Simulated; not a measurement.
# Relaxation around a Na interstitial in NaI

A Na interstitial in NaI, a crystal with space group Fm3̄m: neutral, in a supercell of 55 atoms whose total spin moment was set to 1 μB. The atoms were relaxed with PBEsol.

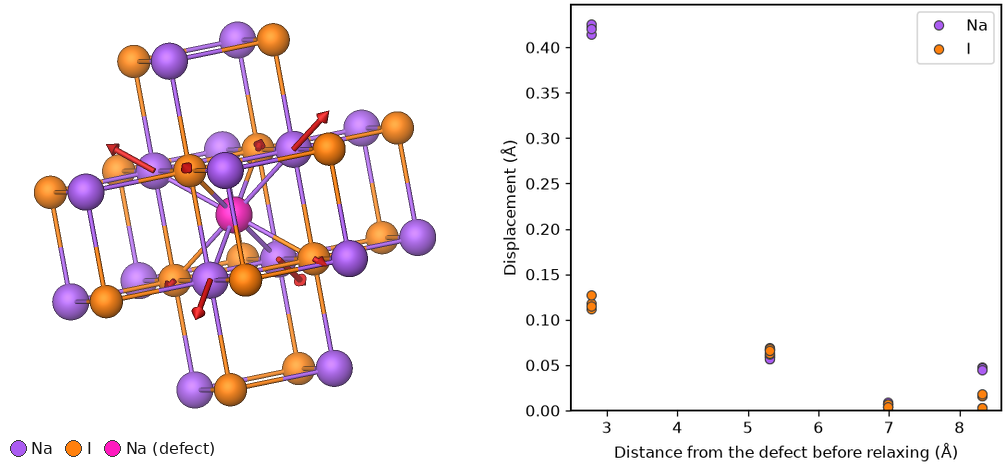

Left: the surroundings of the defect before relaxing, with arrows 4 times as long as the displacements. Right: how far each other atom moves.

The nearest neighbours of the Na atom are four I and four Na. Their distance from it grows from 2.77 to 3.04 Å on average. They don't all do so alike: afterwards they lie between 2.89 and 3.20 Å away. The largest displacement of another atom is 0.43 Å; beyond 6.8 Å, half the shortest distance between a defect and its periodic image, no atom moves by more than 0.05 Å.

Run time: 4.8 min on 4 threads of Arm Neoverse V2, shared host (relaxation of atoms, PBEsol, spin-polarised, Na28I27, 55 atoms, k-mesh 1×1×1, cutoff 420 eV).
